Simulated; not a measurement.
## Collinear magnetic orders of FeSi

Does FeSi prefer parallel or opposed moments?

Program: an electronic-structure code. Level of theory: LDA; plane-wave spin-polarised DFT, collinear, default PAW files, self-consistent single point. Results are calculated unless marked as measured.

The database entry behind the starting cell differs from later determinations by our own check (an axis about 1.4 % long against later determinations), so it need not match the best structure at ambient conditions.

**1. The starting structure**

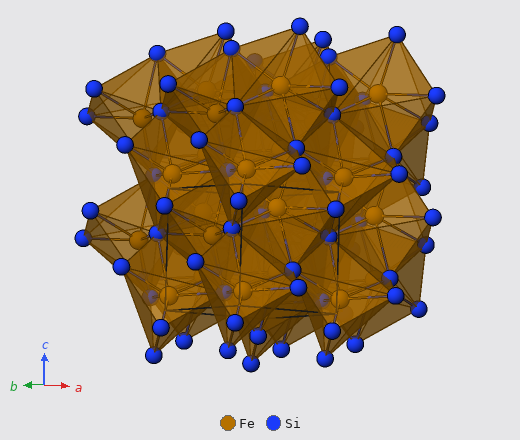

Start, viewed slightly off an axis; iron orange, silicon blue. 2×2×2 cells are drawn. Some periodic images of atoms are drawn too.

**2. Order 1, typed as ferro ++++**

A self-consistent run from these starting moments shows which magnetic state they lead to.

All moments start parallel, the simplest order.

File input.yaml:

```yaml
crystal:
  lattice:
    - [4.5507, 0.0, 0.0]
    - [0.0, 4.5507, 0.0]
    - [0.0, 0.0, 4.5507]
  atoms:
    - { symbol: Fe, position: [0.13652, 0.13652, 0.13652], spin: 2.8 }
    - { symbol: Fe, position: [0.36348, 0.86348, 0.63652], spin: 2.8 }
    - { symbol: Fe, position: [0.63652, 0.36348, 0.86348], spin: 2.8 }
    - { symbol: Fe, position: [0.86348, 0.63652, 0.36348], spin: 2.8 }
    - { symbol: Si, position: [0.8424, 0.8424, 0.8424] }
    - { symbol: Si, position: [0.6576, 0.1576, 0.3424] }
    - { symbol: Si, position: [0.3424, 0.6576, 0.1576] }
    - { symbol: Si, position: [0.1576, 0.3424, 0.6576] }
magnetization:
  spin_polarized: true
kpoints:
  mp_grid: { grid: [8, 8, 8] }
hamiltonian:
  xc: lda
scf:
  occupations: { method: fermi_dirac, width: 0.05 }
  lower_state_search: "off"
checkpoint:
  write: ground.run
  compress: false
  write_wavefunctions: false
  write_every: 100000
```

Command:

```sh
dft run input.yaml --threads 4 --pin off --max-ram 8192MiB --backend cpu --events-out ev --progress --plain --runs-dir out
```

Numbers of over 12 decimals in the logs are rounded to 6 here.

Log:

```text
Engine: dft, aarch64-unknown-linux-gnu
Pseudopotentials: kind: paw
Pseudopotential: Fe, paw, valence charge 16, recommended cutoff 420 eV (normal), Fe.paw
Pseudopotential: Si, paw, valence charge 4, recommended cutoff 420 eV (normal), Si.paw
Functional definition: SPW92
  exchange = slater_x
  correlation = pw_c
Crystal: 8 atoms, lattice volume = 94.240 Å³
Basis set: ecut = 420 eV, 1839 PW (Γ)
Bands: 55, of which v1, the nominal top of the filled ones, is band 40 counted from 1 (39 counted from 0)
Symmetry: 12 space group operations
Space group: P213 (ITA 198), of the structure as read, at distance tolerance 4.6e-5 Å
Magnetic group: BNS 198.9 (UNI 1511), of the structure as read, at distance tolerance 4.6e-5 Å
k-points: 45 of 512 (time reversal used)
Non-local potential: Fe, projectors of the file, l = 0: 3, l = 1: 2, l = 2: 3, l = 3: 1
Non-local potential: Si, projectors of the file, l = 0: 2, l = 1: 2, l = 2: 2
PAW form: soft (Blöchl's): semilocal exchange-correlation on the pseudo side does not see the compensation charge
PAW frozen core: Fe, regenerated for the run's functional, and the local potential with it (the file was generated under x = pbe(κ = 0.804, μ = 0.219515), c = pbe(β = 0.066725))
PAW frozen core: Si, regenerated for the run's functional, and the local potential with it (the file was generated under x = pbe(κ = 0.804, μ = 0.219515), c = pbe(β = 0.066725))
PAW one-centre angular grid: Fe, 590 points (default); XC on 64 Gauss nodes
PAW one-centre angular grid: Si, 110 points (default); XC on 64 Gauss nodes
Initial density: superposition of atomic densities (chi_scale 0.1, normalization cell)
Starting moments: Σ|m| = 11.2 μB on 4 of 8 sites
Initial wavefunctions: pseudopotential atomic-orbital guess
Functional: x = slater, c = lda
SCF iter   1: F=—  HF=-20118.670609 eV  |F-HF|=—  |Δ(HF+E_count)|=         —  Δρ=9.60e-2 (↑8.42e-2 ↓9.60e-2)  dr2=3.91e0  dr2_m=6.54e0  M=5.319 μB ∫|m|=6.799 μB  β_m=0.30  ethr=3.10e-3  ⟨swp⟩=7.1  Hψ=19448  notcnv=0  defer=3
preconditioner: auto → Kerker (q_TF=auto, 2.655 Å⁻¹)  [metal: Δε(μ)=0.011 eV  Ē_g=7.614 eV  σ=0.050 eV  W_gap=0.05  n_scr=26 (ndim 8)  ℏωp=26.5 eV  f_vac=0.000  D(μ)=6.86/eV (n_scr^D=80)]
spin=Collinear: Kerker preconditioning applied to the charge; magnetization (m = ρ↑ − ρ↓) channel mixes plain (no charge-response kernel on spin).
SCF iter   2: F=—  HF=-20118.726221 eV  |F-HF|=—  |Δ(HF+E_count)|=   5.56e-2  Δρ=8.24e-2 (↑8.24e-2 ↓6.31e-2)  dr2=1.72e0  dr2_m=4.24e0  M=4.948 μB ∫|m|=6.439 μB  β_m=0.30  ethr=3.10e-3  ⟨swp⟩=2.0  Hψ=6516  notcnv=0  defer=450
SCF iter   3: F=—  HF=-20118.672762 eV  |F-HF|=—  |Δ(HF+E_count)|=   5.35e-2  Δρ=5.85e-2 (↑5.85e-2 ↓5.50e-2)  dr2=7.81e-1  dr2_m=2.66e0  M=4.686 μB ∫|m|=6.127 μB  β_m=0.30  ethr=2.16e-3  ⟨swp⟩=2.4  Hψ=6177  notcnv=0  defer=450
SCF iter   4: F=—  HF=-20118.636146 eV  |F-HF|=—  |Δ(HF+E_count)|=   3.66e-2  Δρ=4.26e-2 (↑4.26e-2 ↓4.26e-2)  dr2=1.83e-2  dr2_m=1.56e0  M=4.536 μB ∫|m|=5.923 μB  β_m=0.30  ethr=9.76e-4  ⟨swp⟩=2.2  Hψ=7595  notcnv=0  defer=450
SCF iter   5: F=—  HF=-20118.767344 eV  |F-HF|=—  |Δ(HF+E_count)|=   1.31e-1  Δρ=3.68e-2 (↑3.49e-2 ↓3.68e-2)  dr2=9.57e-3  dr2_m=1.11e0  M=4.315 μB ∫|m|=5.629 μB  β_m=0.30  ethr=2.29e-5  ⟨swp⟩=2.6  Hψ=9245  notcnv=0  defer=446
SCF iter   6: F=—  HF=-20118.859158 eV  |F-HF|=—  |Δ(HF+E_count)|=   9.18e-2  Δρ=2.91e-2 (↑2.86e-2 ↓2.91e-2)  dr2=6.02e-4  dr2_m=7.18e-1  M=4.208 μB ∫|m|=5.436 μB  β_m=0.30  ethr=1.20e-5  ⟨swp⟩=2.0  Hψ=7257  notcnv=0  defer=442
SCF iter   7: F=—  HF=-20118.919106 eV  |F-HF|=—  |Δ(HF+E_count)|=   5.99e-2  Δρ=2.34e-2 (↑2.29e-2 ↓2.34e-2)  dr2=8.62e-4  dr2_m=4.64e-1  M=4.133 μB ∫|m|=5.277 μB  β_m=0.30  ethr=7.52e-7  ⟨swp⟩=2.0  Hψ=8536  notcnv=0  defer=442
SCF iter   8: F=—  HF=-20118.956528 eV  |F-HF|=—  |Δ(HF+E_count)|=   3.74e-2  Δρ=1.88e-2 (↑1.87e-2 ↓1.88e-2)  dr2=2.36e-4  dr2_m=3.04e-1  M=4.069 μB ∫|m|=5.143 μB  β_m=0.30  ethr=7.52e-7  ⟨swp⟩=2.0  Hψ=8198  notcnv=0  defer=442
SCF iter   9: F=—  HF=-20118.980743 eV  |F-HF|=—  |Δ(HF+E_count)|=   2.42e-2  Δρ=1.54e-2 (↑1.53e-2 ↓1.54e-2)  dr2=2.32e-4  dr2_m=2.04e-1  M=4.008 μB ∫|m|=5.024 μB  β_m=0.30  ethr=2.95e-7  ⟨swp⟩=2.1  Hψ=8242  notcnv=0  defer=442
Mixer restart at iter 9: flushing history
spin-set hold released at iteration 9 (site moments contracting): the magnetisation degrees of freedom join the quasi-Newton model from the next iteration; the mixer history was flushed
[...]
SCF iter  31: F=—  HF=-20119.091760 eV  |F-HF|=—  |Δ(HF+E_count)|=   8.22e-4  Δρ=6.13e-4 (↑6.13e-4 ↓5.92e-4)  dr2=1.72e-4  dr2_m=2.03e-4  M=-0.139 μB ∫|m|=0.184 μB  β_m=0.49  ethr=1.12e-7  ⟨swp⟩=2.0  Hψ=8358  notcnv=0  defer=450
SCF iter  32: F=—  HF=-20119.091959 eV  |F-HF|=—  |Δ(HF+E_count)|=   1.99e-4  Δρ=3.20e-4 (↑3.20e-4 ↓2.71e-4)  dr2=1.71e-5  dr2_m=6.15e-5  M=0.065 μB ∫|m|=0.086 μB  β_m=0.79  ethr=1.12e-7  ⟨swp⟩=3.0  Hψ=9260  notcnv=0  defer=450
SCF iter  33: F=—  HF=-20119.092022 eV  |F-HF|=—  |Δ(HF+E_count)|=   6.28e-5  Δρ=1.59e-4 (↑7.65e-5 ↓1.59e-4)  dr2=3.64e-5  dr2_m=3.72e-6  M=0.015 μB ∫|m|=0.020 μB  β_m=0.73  ethr=2.14e-8  ⟨swp⟩=2.3  Hψ=8868  notcnv=0  defer=450
SCF iter  34: F=—  HF=-20119.092014 eV  |F-HF|=—  |Δ(HF+E_count)|=   7.20e-6  Δρ=1.61e-4 (↑1.61e-4 ↓8.95e-5)  dr2=1.15e-5  dr2_m=8.25e-6  M=0.026 μB ∫|m|=0.034 μB  β_m=0.64  ethr=2.14e-8  ⟨swp⟩=2.0  Hψ=6870  notcnv=0  defer=450
SCF iter  35: F=—  HF=-20119.092021 eV  |F-HF|=—  |Δ(HF+E_count)|=   6.46e-6  Δρ=2.61e-5 (↑2.61e-5 ↓1.27e-5)  dr2=2.99e-7  dr2_m=2.14e-7  M=0.004 μB ∫|m|=0.005 μB  β_m=0.77  ethr=1.43e-8  ⟨swp⟩=2.0  Hψ=7129  notcnv=0  defer=450
iter 36 did not close the SCF: its close was put off for a magnetic moment that had not settled (scf_convergence_deferred on its scf_iter line)
SCF iter  36: F=-20119.092021 eV  HF=-20119.092021 eV  |F-HF|=1.41e-8  |Δ(HF+E_count)|=   1.50e-7  Δρ=8.66e-6 (↑8.66e-6 ↓7.92e-6)  dr2=2.50e-8  dr2_m=3.97e-8  M=0.002 μB ∫|m|=0.002 μB  β_m=0.85  ethr=1.25e-10  ⟨swp⟩=1.0  Hψ=13323  notcnv=0
iter 37 did not close the SCF: its close was put off for a magnetic moment that had not settled (scf_convergence_deferred on its scf_iter line)
SCF iter  37: F=-20119.092021 eV  HF=-20119.092021 eV  |F-HF|=5.89e-10  |Δ(HF+E_count)|=   3.69e-8  Δρ=1.42e-6 (↑1.29e-6 ↓1.42e-6)  dr2=9.35e-10  dr2_m=9.47e-10  M=0.000 μB ∫|m|=0.000 μB  β_m=0.93  ethr=3.12e-11  ⟨swp⟩=1.0  Hψ=13326  notcnv=0
SCF iter  38: F=-20119.092021 eV  HF=-20119.092021 eV  |F-HF|=1.78e-10  |Δ(HF+E_count)|=  6.84e-10  Δρ=2.98e-7 (↑2.98e-7 ↓2.17e-7)  dr2=1.98e-10  dr2_m=3.97e-12  M=0.000 μB ∫|m|=0.000 μB  ethr=1.17e-12  ⟨swp⟩=1.0  Hψ=13327  notcnv=0
WARN: the starting moments were not kept: the SCF closed with an absolute magnetisation of 1.3e-5 μB, where they sum to 11.2 μB in size (4 sites). That is at most 0.1 of that sum. Measured as dr2_m measures the in/out step, that magnetisation stands 5.8e-11 eV from none, at or under the dr2_threshold of 1.0e-7 eV: it is no larger than a step whose dr2_m would equal this threshold. The system may hold no moment; this  [...]
SCF 1 converged in 38 iterations: F = -20119.092021 eV  dr2 = 1.98e-10
  greatest PAW one-centre occupation: 1.001 electrons in one spin orbital (limit 2), on the Fe atom at site 1 (counted from 0), in its partial waves of l = 1
SCF converged after 38 iterations
Magnetization: 0.0000 μB (40.0000 up, 40.0000 down)
Absolute magnetization: 0.0000 μB (∫|ρ↑−ρ↓|, with the PAW one-centre terms)
Spin contamination: 0.0000 ħ² per cell (⟨S²⟩ above its minimum at these occupations)
Per-site moments (μB) at R_I (Å): [(2.8055628197552715e-6, 0.956285), (2.8055628198839193e-6, 0.956285), (2.8055628198484324e-6, 0.956285), (2.8055628195194622e-6, 0.956285), (-2.5369225122187875e-7, 0.956285), (-2.5369225098387175e-7, 0.956285), (-2.5369225102596834e-7, 0.956285), (-2.536922509398399e-7, 0.956285)]
Free energy (F): -20119.092021 eV
Harris-Foulkes:  -20119.092021 eV  (|F-HF|=1.78e-10)
Internal energy: -20119.033944 eV  (E = F + TS)
E sigma→0 (E₀):  -20119.062983 eV
Entropy (-TS):   -0.058077 eV (-7.260 meV/atom)
Fermi energy:    15.122634 eV
--- Per-component energies (eV) ---
  E_band       = -900.439598
  E_kinetic    = 1596.750011
  E_local      = -10831.853831  (includes V_loc(G=0)·N_el)
  E_nonlocal   = 976.215736
  E_hartree    = 4681.821008
  E_xc         = -699.032872
  E_vxc        = -809.855082  (∫ρ·V_xc dr)
  E_paw        = -7159.558478  (= ΣΔE_a)
  E_vpaw       = -1195.343618  (= ΣTr[D̂ρ^β])
  E_aug_tail   = 0.003295  (compensation charges beyond the density's cutoff)
  E_ewald      = -8685.322279
  E_core_change = 1.943466  (= ΣΔE_core)
  E_smearing   = -0.058077  (= −TS)
  E_closure    = 0.000000  (closes the sum)
  Σ components = -20119.092021   (vs F -20119.092021, Δ=0.00e0)
```

Elapsed: 46 s, on 4 threads of Arm Neoverse V1, shared host; peak memory 0.58 GiB; 3 min of CPU time.

The site moment vanishes on all atoms.

The run ends non-magnetic by the rule used here (no moment over 0.15 μB; the largest is 0.000).

**3. Order 2, typed as antiferro ++−−**

Now an order with opposed moments, at the same cutoff and smearing.

input.yaml, the sections that differ from step 2:

```yaml
crystal:
  lattice:
    - [4.5507, 0.0, 0.0]
    - [0.0, 4.5507, 0.0]
    - [0.0, 0.0, 4.5507]
  atoms:
    - { symbol: Fe, position: [0.13652, 0.13652, 0.13652], spin: 2.8 }
    - { symbol: Fe, position: [0.36348, 0.86348, 0.63652], spin: 2.8 }
    - { symbol: Fe, position: [0.63652, 0.36348, 0.86348], spin: -2.8 }
    - { symbol: Fe, position: [0.86348, 0.63652, 0.36348], spin: -2.8 }
    - { symbol: Si, position: [0.8424, 0.8424, 0.8424] }
    - { symbol: Si, position: [0.6576, 0.1576, 0.3424] }
    - { symbol: Si, position: [0.3424, 0.6576, 0.1576] }
    - { symbol: Si, position: [0.1576, 0.3424, 0.6576] }
output:
  write_density: true
  write_potential: true
  elf: true
  volumetric_format: npy
# magnetization, kpoints, hamiltonian, scf, checkpoint: as in step 2
```

Log:

```text
[...]
Crystal: 8 atoms, lattice volume = 94.240 Å³
Basis set: ecut = 420 eV, 1839 PW (Γ)
Bands: 55, of which v1, the nominal top of the filled ones, is band 40 counted from 1 (39 counted from 0)
Symmetry: 2 space group operations
[...]
k-points: 170 of 512 (time reversal used)
[...]
Starting moments: Σ|m| = 11.2 μB on 4 of 8 sites
Starting magnetic order: altermagnet, d-wave, planar spin-momentum locking; spin-degenerate planes through Γ normal to [0 1 0], [1 0 0] of the run's lattice
[...]
SCF iter   1: F=—  HF=-20118.516646 eV  |F-HF|=—  |Δ(HF+E_count)|=         —  Δρ=8.77e-2 (↑8.77e-2 ↓8.77e-2)  dr2=3.74e0  dr2_m=6.07e0  M=-0.000 μB ∫|m|=6.724 μB  β_m=0.30  ethr=3.10e-3  ⟨swp⟩=5.8  Hψ=71585  notcnv=0  defer=157
[...]
SCF iter  30: F=-20119.092021 eV  HF=-20119.092021 eV  |F-HF|=3.49e-10  |Δ(HF+E_count)|=  4.51e-10  Δρ=3.67e-7 (↑3.67e-7 ↓3.58e-7)  dr2=3.24e-10  dr2_m=1.48e-11  M=-0.000 μB ∫|m|=0.000 μB  ethr=1.00e-12  ⟨swp⟩=1.0  Hψ=46365  notcnv=0
[...]
SCF 1 converged in 30 iterations: F = -20119.092021 eV  dr2 = 3.24e-10
[...]
SCF converged after 30 iterations
Magnetization: -0.0000 μB (40.0000 up, 40.0000 down)
Absolute magnetization: 0.0000 μB (∫|ρ↑−ρ↓|, with the PAW one-centre terms)
[...]
Per-site moments (μB) at R_I (Å): [(-6.6422541059038974e-6, 0.956285), (-6.642254106259609e-6, 0.956285), (-6.984885550966513e-6, 0.956285), (-6.984885551088973e-6, 0.956285), (4.5766230796580305e-7, 0.956285), (4.576623079531044e-7, 0.956285), (4.945900936380038e-7, 0.956285), (4.94590093836544e-7, 0.956285)]
Free energy (F): -20119.092021 eV
[...]
Internal energy: -20119.033944 eV  (E = F + TS)
E sigma→0 (E₀):  -20119.062983 eV
Entropy (-TS):   -0.058077 eV (-7.260 meV/atom)
Fermi energy:    15.122632 eV
[...]
--- Band table (eV; the first three rows and the last of 340) ---
  k-point 0 ↑: bands = [... 36 lower, 14.8258, 14.8258, 15.0425, 15.0425, 15.6282, 15.6282, 15.6282, 17.7677, ... 11 higher]
  k-point 1 ↑: bands = [... 36 lower, 14.7236, 14.9806, 15.0094, 15.0399, 15.4464, 15.5835, 15.9006, 17.3753, ... 11 higher]
  k-point 2 ↑: bands = [... 36 lower, 14.6751, 14.9259, 15.0356, 15.0437, 15.3352, 15.4611, 16.3232, 17.1014, ... 11 higher]
  k-point 169 ↓: bands = [... 36 lower, 14.4762, 14.4762, 14.4762, 14.4762, 15.4635, 15.4635, 15.4635, 15.4635, ... 11 higher]
```

It took 2.5 min on 4 threads; peak memory 1.3 GiB; 10 min of CPU time.

The site moment vanishes on all atoms.

The run ends non-magnetic by the rule used here (no moment over 0.15 μB; the largest is 0.000).

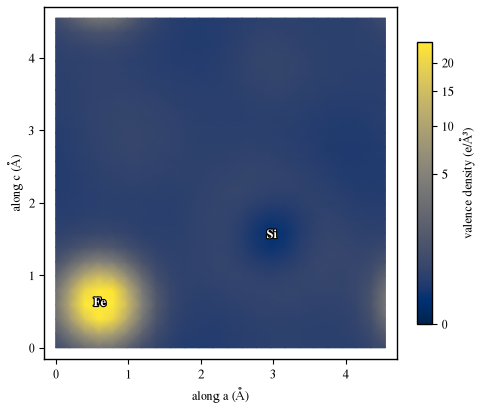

Valence density in the ac plane at fractional y = 0.137, with atoms of Fe and Si within 0.2 Å of it. It is the smooth field of the valence electrons, not physical close to the nuclei. The colour scale is stretched toward low values.

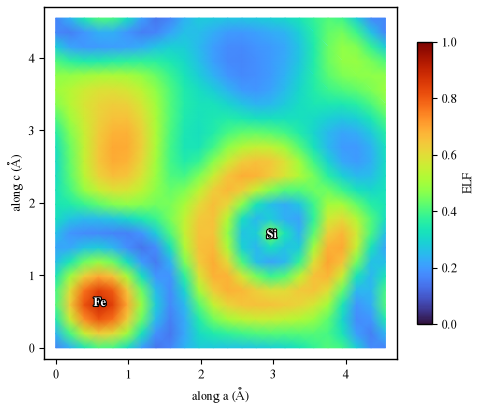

ELF in the ac plane at fractional y = 0.137, with atoms of Fe and Si within 0.2 Å of it. It is the smooth field of the valence electrons, not physical close to the nuclei.

**4. Results**

```
lowest state found        : non-magnetic
starts that kept a moment : 0 of 2
```

**Reading.** None of the 2 starts keeps a moment, so these runs find no magnetism at this level; orders in larger cells may still exist. The runs' energies spread over under 0.001 meV an atom.

**Limits.** Only 1 distinct end states were reached, which is no proof of the ground state: further patterns and wavevectors are not in the ranking. The cell is a database entry; whether it is the phase that this substance takes at low temperature was not checked, so the results belong to this structure alone. The program's own search for lower states was off in the run that this rests on.

[Logs and program files are shortened in this print: banners, set-up blocks, solver, clock and traceback lines can be left out without a mark of their own.]

[Logs are printed without paths, hosts, clocks, repeated set-up lines and the standing remarks that a program may print on its own settings, such as how far it seeks lower states.]

[Hosts, paths, dates, database ids (printed as entryN), source tags and the programs' standing remarks are cut or masked in the printed files.]

[Where a cell is said to come from a database of computed structures, the database is the Materials Project.]
